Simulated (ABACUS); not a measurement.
**Run report: LiH, band-structure run**

The run: band-structure run of LiH (Fm-3m, 2 atoms in the cell). Method and program: Kohn-Sham DFT of a periodic cell, PBE, PseudoDojo NC SR 0.5 PBE stringent, no spin polarisation (ABACUS 3.10.1).

The structure derives from an entry of the Crystallography Open Database. It belongs to a series of runs on one base structure; here: bands on the converged density.

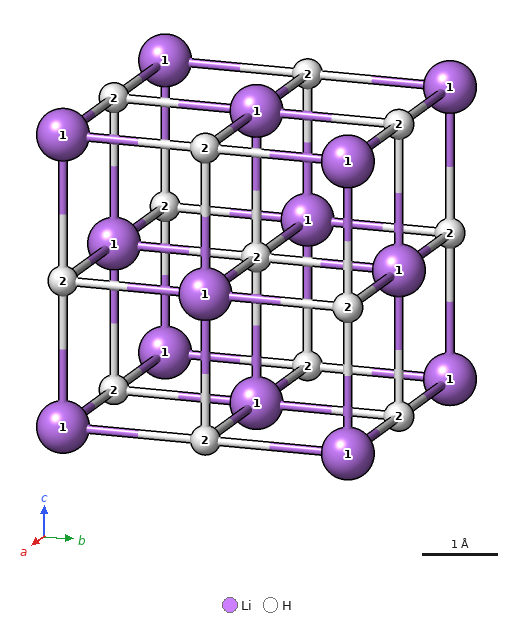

*The structure (ball-and-stick view of the cell 4 times as large as that of the calculation, set on its symmetry axes, seen slightly off an axis; atoms are numbered from 1 in the order of the input).*

Near neighbours in the crystal (not all of them lie inside the picture): Li has 6 H at 2.04 Å; H has 6 Li at 2.04 Å.

## Results in brief

```json
{"quantity": "outcome", "value": "converged"}
{"quantity": "space group (tolerance 0.01 Å)", "value": "Fm-3m (225)"}
{"quantity": "electrons treated", "value": "4"}
{"quantity": "Fermi energy of the self-consistent step", "value": "2.383 eV"}
{"quantity": "gap on the band path", "value": "3.02 eV"}
{"quantity": "hardware", "value": "4 threads of Intel Xeon (Sapphire Rapids), 16 GiB of memory available, shared host"}
{"quantity": "wall time", "value": "3.9 s (CPU time 14 s)"}
{"quantity": "peak memory", "value": "0.36 GiB"}
```

## The input
```
INPUT_PARAMETERS
suffix              LiH
calculation         nscf
basis_type          pw
pseudo_dir          ./
symmetry            -1
dft_functional      pbe
ecutwfc             97.0
pseudo_rcut         10
nspin               1
nbands              12
ks_solver           dav
smearing_method     fd
smearing_sigma      0.00367493
scf_thr             1e-08
scf_nmax            100
mixing_type         broyden
mixing_beta         0.7
init_chg            file
pw_diag_thr         1e-07
out_band            1
kpar                4
```

## File STRU
```
ATOMIC_SPECIES
Li 6.9400 Li.upf
H 1.0080 H.upf

LATTICE_CONSTANT
1.8897261246

LATTICE_VECTORS
0.0000000000 2.0367500000 2.0367500000
2.0367500000 0.0000000000 2.0367500000
2.0367500000 2.0367500000 0.0000000000

ATOMIC_POSITIONS
Direct

Li
0.0
1
0.0000000000 0.0000000000 0.0000000000 1 1 1

H
0.0
1
0.5000000000 0.5000000000 0.5000000000 1 1 1
```

## File KPT
```
K_POINTS
12
Line
0.00000000 0.00000000 0.00000000 10 // G
0.50000000 0.00000000 0.50000000 10 // X
0.50000000 0.25000000 0.75000000 10 // W
0.37500000 0.37500000 0.75000000 10 // K
0.00000000 0.00000000 0.00000000 10 // G
0.50000000 0.50000000 0.50000000 10 // L
0.62500000 0.25000000 0.62500000 10 // U
0.50000000 0.25000000 0.75000000 10 // W
0.50000000 0.50000000 0.50000000 10 // L
0.37500000 0.37500000 0.75000000 1 // K
0.62500000 0.25000000 0.62500000 10 // U
0.50000000 0.00000000 0.50000000 1 // X
```

Command:
```bash
OMP_NUM_THREADS=1 mpirun -np 4 abacus > log
```

## What the program printed
```
ABACUS v3.10.1

               Atomic-orbital Based Ab-initio Computation at UStc

 ------------------------------------------------------------------------------------

 READING GENERAL INFORMATION
                           global_out_dir = OUT.LiH/
                           global_in_card = INPUT
                               pseudo_dir = ./
                              orbital_dir =
                                    DSIZE = 4
                                    GSIZE = 1

 READING UNITCELL INFORMATION
                                    ntype = 2
                  lattice constant (Bohr) = 1.88973
              lattice constant (Angstrom) = 1

 READING ATOM TYPE 1
                               atom label = Li
                      L=0, number of zeta = 1
                      L=1, number of zeta = 1
                      L=2, number of zeta = 1
             number of atom for this type = 1

 READING ATOM TYPE 2
                               atom label = H
                      L=0, number of zeta = 1
                      L=1, number of zeta = 1
                      L=2, number of zeta = 1
             number of atom for this type = 1

                        TOTAL ATOM NUMBER = 2
DIRECT COORDINATES
    atom                   x                   y                   z     mag                  vx                  vy                  vz
taud_Li1            0.0000000000        0.0000000000        0.0000000000  0.0000        0.0000000000        0.0000000000        0.0000000000
taud_H1            0.5000000000        0.5000000000        0.5000000000  0.0000        0.0000000000        0.0000000000        0.0000000000

                          Volume (Bohr^3) = 114.035
                             Volume (A^3) = 16.8983

 Lattice vectors: (Cartesian coordinate: in unit of a_0)
                   +0            +2.03675            +2.03675
             +2.03675                  +0            +2.03675
             +2.03675            +2.03675                  +0
 Reciprocal vectors: (Cartesian coordinate: in unit of 2 pi/a_0)
            -0.245489           +0.245489           +0.245489
            +0.245489           -0.245489           +0.245489
            +0.245489           +0.245489           -0.245489
 The esolver type has been set to : ksdft_pw

                PAO radial cut off (Bohr) = 10

 Read in pseudopotential file is Li.upf
                     pseudopotential type = NC
          exchange-correlation functional = PBE
                 nonlocal core correction = 0
                        valence electrons = 3
                                     lmax = 1
                           number of zeta = 2
                     number of projectors = 4
                           L of projector = 0
                           L of projector = 0
                           L of projector = 1
                           L of projector = 1
                PAO radial cut off (Bohr) = 10

 Read in pseudopotential file is H.upf
                     pseudopotential type = NC
          exchange-correlation functional = PBE
                 nonlocal core correction = 0
                        valence electrons = 1
                                     lmax = 1
                           number of zeta = 1
                     number of projectors = 3
                           L of projector = 0
                           L of projector = 0
                           L of projector = 1
     initial pseudo atomic orbital number = 3

 SETUP THE ELECTRONS NUMBER
            electron number of element Li = 3
      total electron number of element Li = 3
             electron number of element H = 1
       total electron number of element H = 1
            AUTOSET number of electrons:  = 4
                           occupied bands = 2
                                   NBANDS = 12
                                   NLOCAL = 18

%%%%%%%%%%%%%%%%%%%%%%%%%%%%%%%%%%%%%%%%%%%%%%%%%%%%%%%%%%%%%%%%%%%%%%%%%%%%%%%%%%%%%%%%%%%%%%%%%%%%%%%%%%
 Warning: the number of valence electrons in pseudopotential > 1 for Li: [He] 2s1
 Pseudopotentials with additional electrons can yield (more) accurate outcomes, but may be less efficient.
 If you're confident that your chosen pseudopotential is appropriate, you can safely ignore this warning.
%%%%%%%%%%%%%%%%%%%%%%%%%%%%%%%%%%%%%%%%%%%%%%%%%%%%%%%%%%%%%%%%%%%%%%%%%%%%%%%%%%%%%%%%%%%%%%%%%%%%%%%%%%

 SETUP THE PLANE WAVE BASIS
 energy cutoff for charge/potential (unit:Ry) = 388
            fft grid for charge/potential = [ 36, 36, 36 ]
                        fft grid division = [ 1, 1, 1 ]
        big fft grid for charge/potential = [ 36, 36, 36 ]
                                     nbxx = 46656
                                     nrxx = 46656

 SETUP PLANE WAVES FOR CHARGE/POTENTIAL
                    number of plane waves = 14649
                         number of sticks = 793

 PARALLEL PW FOR CHARGE/POTENTIAL
     PROC   COLUMNS(POT)             PW
        1            793          14649
 --------------- sum -------------------
        1            793          14649
                            number of |g| = 196
                                  max |g| = 34.9537
                                  min |g| = 0

----------- Double Check Mixing Parameters Begin ------------
mixing_type: broyden
mixing_beta: 0.7
mixing_gg0: 1
mixing_gg0_min: 0.1
mixing_ndim: 8
----------- Double Check Mixing Parameters End ------------

 SETUP K-POINTS
                                    nspin = 1
                                   nkstot = 102
K-POINTS DIRECT COORDINATES
 KPOINTS    DIRECT_X    DIRECT_Y    DIRECT_Z  WEIGHT
       1  0.00000000  0.00000000  0.00000000  1.0000
       2  0.05000000  0.00000000  0.05000000  1.0000
       3  0.10000000  0.00000000  0.10000000  1.0000
       4  0.15000000  0.00000000  0.15000000  1.0000
       5  0.20000000  0.00000000  0.20000000  1.0000
       6  0.25000000  0.00000000  0.25000000  1.0000
       7  0.30000000  0.00000000  0.30000000  1.0000
       8  0.35000000  0.00000000  0.35000000  1.0000
       9  0.40000000  0.00000000  0.40000000  1.0000
      10  0.45000000  0.00000000  0.45000000  1.0000
      11  0.50000000  0.00000000  0.50000000  1.0000
      12  0.50000000  0.02500000  0.52500000  1.0000
      13  0.50000000  0.05000000  0.55000000  1.0000
      14  0.50000000  0.07500000  0.57500000  1.0000
      15  0.50000000  0.10000000  0.60000000  1.0000
      16  0.50000000  0.12500000  0.62500000  1.0000
      17  0.50000000  0.15000000  0.65000000  1.0000
      18  0.50000000  0.17500000  0.67500000  1.0000
      19  0.50000000  0.20000000  0.70000000  1.0000
      20  0.50000000  0.22500000  0.72500000  1.0000
      21  0.50000000  0.25000000  0.75000000  1.0000
      22  0.48750000  0.26250000  0.75000000  1.0000
      23  0.47500000  0.27500000  0.75000000  1.0000
      24  0.46250000  0.28750000  0.75000000  1.0000
      25  0.45000000  0.30000000  0.75000000  1.0000
      26  0.43750000  0.31250000  0.75000000  1.0000
      27  0.42500000  0.32500000  0.75000000  1.0000
      28  0.41250000  0.33750000  0.75000000  1.0000
      29  0.40000000  0.35000000  0.75000000  1.0000
      30  0.38750000  0.36250000  0.75000000  1.0000
[... 72 further k points ...]

           k-point number in this process = 26
       minimum distributed K point number = 25

[... K-POINTS CARTESIAN COORDINATES: 26 rows ...]

[... K-POINTS DIRECT COORDINATES: 26 rows ...]

 SETUP PLANE WAVES FOR WAVE FUNCTIONS
     energy cutoff for wavefunc (unit:Ry) = 97
              fft grid for wave functions = [ 36, 36, 36 ]
                    number of plane waves = 2421
                         number of sticks = 241

 PARALLEL PW FOR WAVE FUNCTIONS
     PROC   COLUMNS(POT)             PW
        1            241           2421
 --------------- sum -------------------
        1            241           2421

 SETUP NONLOCAL PSEUDOPOTENTIALS IN PLANE WAVE BASIS
 Li non-local projectors:
 projector 1 L=0
 projector 2 L=0
 projector 3 L=1
 projector 4 L=1
 H non-local projectors:
 projector 1 L=0
 projector 2 L=0
 projector 3 L=1
      TOTAL NUMBER OF NONLOCAL PROJECTORS = 13

 Init Non-Local PseudoPotential table :
 Init Non-Local-Pseudopotential done.

                                     npwx = 1856

 Make real space PAO into reciprocal space.
       max mesh points in Pseudopotential = 1001
     dq(describe PAO in reciprocal space) = 0.01
                                    max q = 1186

 number of pseudo atomic orbitals for Li is 2
WARNING: norm of atomic wavefunction # 2 of atomic type Li is 0.997717, renormalized

 number of pseudo atomic orbitals for H is 1
WARNING: norm of atomic wavefunction # 1 of atomic type H is 0.999995, renormalized

 -------------------------------------------
 NONSELF-CONSISTENT
 -------------------------------------------
                                 init_chg = file
 try to read charge from file
 Read in the charge density: OUT.LiH//LiH-CHARGE-DENSITY.restart

 PW ALGORITHM --------------- ION=   1  ELEC=   1--------------------------------
 k(1/102) Iter steps (avg)=13 threshold=1e-07
 k(2/102) Iter steps (avg)=13 threshold=1e-07
 k(3/102) Iter steps (avg)=13 threshold=1e-07
 k(4/102) Iter steps (avg)=15 threshold=1e-07
 k(5/102) Iter steps (avg)=14 threshold=1e-07
 k(6/102) Iter steps (avg)=16 threshold=1e-07
 k(7/102) Iter steps (avg)=14 threshold=1e-07
 k(8/102) Iter steps (avg)=18 threshold=1e-07
 k(9/102) Iter steps (avg)=14 threshold=1e-07
 k(10/102) Iter steps (avg)=16 threshold=1e-07
 k(11/102) Iter steps (avg)=21 threshold=1e-07
 k(12/102) Iter steps (avg)=25 threshold=1e-07
 k(13/102) Iter steps (avg)=23 threshold=1e-07
 k(14/102) Iter steps (avg)=18 threshold=1e-07
 k(15/102) Iter steps (avg)=17 threshold=1e-07
 k(16/102) Iter steps (avg)=15 threshold=1e-07
 k(17/102) Iter steps (avg)=14 threshold=1e-07
 k(18/102) Iter steps (avg)=14 threshold=1e-07
 k(19/102) Iter steps (avg)=14 threshold=1e-07
 k(20/102) Iter steps (avg)=15 threshold=1e-07
 k(21/102) Iter steps (avg)=14 threshold=1e-07
 k(22/102) Iter steps (avg)=14 threshold=1e-07
 k(23/102) Iter steps (avg)=15 threshold=1e-07
 k(24/102) Iter steps (avg)=15 threshold=1e-07
 k(25/102) Iter steps (avg)=19 threshold=1e-07
 k(26/102) Iter steps (avg)=17 threshold=1e-07
[... levels at 26 k points of this process ...]

 Density error is 0.00000000000
                          Error Threshold = 1.00000000000e-07
----------------------------------------------------------
     Energy           Rydberg                 eV
----------------------------------------------------------
 E_KohnSham     -15.7561112869       -214.3728918242
 E_KS(sigma->0) -15.7561112869       -214.3728918242
 E_Harris       -15.7561112869       -214.3728918242
 E_band         -6.6390230721        -90.3285429341
 E_one_elec     -8.2459003848        -112.1912303740
 E_Hartree      3.5186671362         47.8739224172
 E_xc           -4.2234242271        -57.4626345599
 E_Ewald        -6.8054538112        -92.5929493075
 E_entropy(-TS) -0.0000000000        -0.0000000000
 E_descf        0.0000000000         0.0000000000
 E_exx          0.0000000000         0.0000000000
 E_Fermi        0.1410605297         1.9192269665
----------------------------------------------------------

 charge density convergence is achieved
 final etot is -214.37289182 eV
 EFERMI = 1.9192269665 eV

 STATE ENERGY(eV) AND OCCUPATIONS    NSPIN == 1
 1/26 kpoint (Cartesian) = 0.0000 0.0000 0.0000 (1837 pws)
       1       -43.9291      0.0196078
       2       -4.88387      0.0196078
       3        15.8413        0.00000
       4        17.7706        0.00000
       5        17.7706        0.00000
       6        17.7706        0.00000
       7        22.4217        0.00000
       8        22.4217        0.00000
       9        22.4217        0.00000
      10        23.8836        0.00000
      11        28.2837        0.00000
      12        28.2837        0.00000

 2/26 kpoint (Cartesian) = 0.0000 0.024549 0.0000 (1836 pws)
       1       -43.9279      0.0196078
       2       -4.82552      0.0196078
       3        15.4665        0.00000
       4        17.2600        0.00000
       5        17.2600        0.00000
       6        18.0718        0.00000
       7        21.2886        0.00000
       8        23.0858        0.00000
       9        23.0858        0.00000
      10        25.1979        0.00000
      11        26.5894        0.00000
      12        28.3956        0.00000

 3/26 kpoint (Cartesian) = 0.0000 0.049098 0.0000 (1848 pws)
       1       -43.9242      0.0196078
       2       -4.64950      0.0196078
       3        14.6464        0.00000
       4        16.2039        0.00000
       5        16.2039        0.00000
       6        18.5044        0.00000
       7        19.8165        0.00000
       8        24.5845        0.00000
       9        24.5845        0.00000
      10        24.8397        0.00000
      11        27.2137        0.00000
      12        28.7487        0.00000

 4/26 kpoint (Cartesian) = 0.0000 0.073647 0.0000 (1840 pws)
       1       -43.9186      0.0196078
       2       -4.35307      0.0196078
       3        13.5476        0.00000
       4        15.0711        0.00000
       5        15.0711        0.00000
       6        18.4806        0.00000
       7        18.4839        0.00000
       8        24.2402        0.00000
       9        26.3669        0.00000
      10        26.3669        0.00000
      11        29.4230        0.00000
      12        29.4230        0.00000

 5/26 kpoint (Cartesian) = 0.0000 0.098196 0.0000 (1840 pws)
       1       -43.9115      0.0196078
       2       -3.93242      0.0196078
       3        12.1467        0.00000
       4        14.0188        0.00000
       5        14.0188        0.00000
       6        17.3141        0.00000
       7        18.0114        0.00000
       8        24.8766        0.00000
       9        28.0460        0.00000
      10        28.0460        0.00000
      11        30.6439        0.00000
      12        30.6439        0.00000

 6/26 kpoint (Cartesian) = 0.0000 0.12274 0.0000 (1828 pws)
       1       -43.9037      0.0196078
       2       -3.38385      0.0196078
       3        10.4939    6.51172e-77
       4        13.0997        0.00000
       5        13.0997        0.00000
       6        16.3239        0.00000
       7        17.5322        0.00000
       8        26.2552        0.00000
       9        29.3630        0.00000
      10        29.3630        0.00000
      11        32.6106        0.00000
      12        32.6106        0.00000

[... levels at 20 further k points ...]

 --------------------------------------------
 !FINAL_ETOT_IS -214.3728918241788 eV
 --------------------------------------------

 Output bands in file: OUT.LiH/BANDS_1.dat
```

## Standard output
```
ABACUS v3.10.1

               Atomic-orbital Based Ab-initio Computation at UStc

%%%%%%%%%%%%%%%%%%%%%%%%%%%%%%%%%%%%%%%%%%%%%%%%%%%%%%%%%%%%%%%%%%%%%%%%%%%%%%%%%%%%%%%%%%%%%%%%%%%%%%%%%
 Warning: the number of valence electrons in pseudopotential > 1 for Li: [He] 2s1
 Pseudopotentials with additional electrons can yield (more) accurate outcomes, but may be less efficient.
 If you're confident that your chosen pseudopotential is appropriate, you can safely ignore this warning.
%%%%%%%%%%%%%%%%%%%%%%%%%%%%%%%%%%%%%%%%%%%%%%%%%%%%%%%%%%%%%%%%%%%%%%%%%%%%%%%%%%%%%%%%%%%%%%%%%%%%%%%%%

 UNIFORM GRID DIM        : 36 * 36 * 36
 UNIFORM GRID DIM(BIG)   : 36 * 36 * 36
 ---------------------------------------------------------
 ---------------------------------------------------------
 SPIN    KPOINTS         PROCESSORS  THREADS
 1       102             4           4
 ---------------------------------------------------------
 Use plane wave basis
 ---------------------------------------------------------
 ELEMENT NATOM       XC
 Li      1
 H       1
 ---------------------------------------------------------
 Initial plane wave basis and FFT box
 ---------------------------------------------------------
 -------------------------------------------
 NONSELF-CONSISTENT :
 -------------------------------------------
 START CHARGE      : file
 ITER       ETOT/eV          EDIFF/eV         DRHO     TIME/s
 DA1     -2.14372892e+02   0.00000000e+00   0.0000e+00   3.29
```
